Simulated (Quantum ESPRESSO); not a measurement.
Input file:

```
&CONTROL
  calculation = 'scf'
  prefix = 'pwscf'
  outdir = './tmp'
  pseudo_dir = './pseudo'
  tprnfor = .true.
  tstress = .true.
  disk_io = 'low'
/
&SYSTEM
  ibrav = 0
  nat = 2
  ntyp = 2
  ecutwfc = 70
  nbnd = 13
  input_dft = 'vdw-df-cx0'
  occupations = 'fixed'
  nqx1 = 3
  nqx2 = 3
  nqx3 = 3
  ecutfock = 140
/
&ELECTRONS
  conv_thr = 1d-07
  electron_maxstep = 120
  mixing_beta = 0.5
  adaptive_thr = .true.
/
ATOMIC_SPECIES
As    74.9216 As_ONCV_PBE-1.2.upf
Ga    69.7230 Ga_ONCV_PBE-1.2.upf
CELL_PARAMETERS angstrom
   0.0000000000    2.8268500000    2.8268500000
   2.8268500000    0.0000000000    2.8268500000
   2.8268500000    2.8268500000    0.0000000000
ATOMIC_POSITIONS crystal
As     0.7500000000    0.7500000000    0.7500000000
Ga     0.0000000000    0.0000000000    0.0000000000
K_POINTS automatic
6 6 6 0 0 0
```

Launched as:

```sh
OMP_NUM_THREADS=1 mpirun -n 2 pw.x -in pw.in > pw.out
OMP_NUM_THREADS=1 mpirun -n 1 pp.x -in pp_density.in > pp_density.out
OMP_NUM_THREADS=1 mpirun -n 1 pp.x -in pp_potential.in > pp_potential.out
OMP_NUM_THREADS=1 mpirun -n 1 pp.x -in pp_elf.in > pp_elf.out
```

Below, planes, directions and counts refer to the conventional cell (a = 5.65 Å, b = 5.65 Å, c = 5.65 Å, α = 90.00°, β = 90.00°, γ = 90.00°).

Space group F-43m; computed pressure about −6 GPa in this cell.

The calculation used Quantum ESPRESSO, Kohn-Sham DFT of a periodic cell, vdW-DF-cx0, SG15 PBE 1.2.

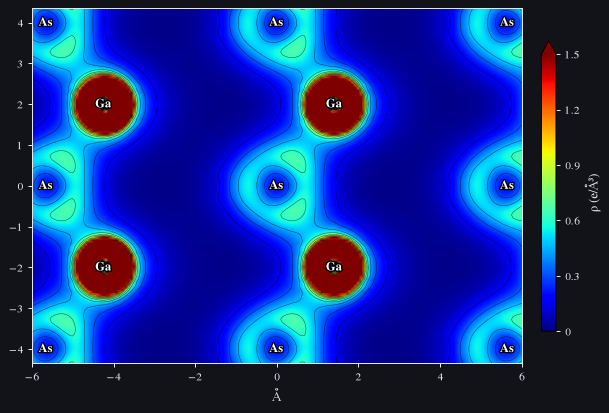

GaAs. Valence charge density (pseudo) on the (101) plane of the conventional cell.

**Describe what can be read from this map.**

- The plane passes through As and Ga nuclei.
- Ga–As (2.45 Å): the density is about 0.5 e/Å³ at the midpoint.
- Between the atoms the lowest density in this plane is 0.01 e/Å³.

**Does the calculation give a band gap?**

It is gapped, with a Kohn–Sham gap of 1.9 eV on the k-point mesh (the band edges may lie off the mesh, which would make the gap smaller).

Timing: the vdW-DF-cx0 single point behind this (2 atoms in its input) took 6.3 min of wall time on 2 MPI ranks of Arm Neoverse V1. The host was shared with other jobs, which can slow a run. The version of Quantum ESPRESSO was 7.5.
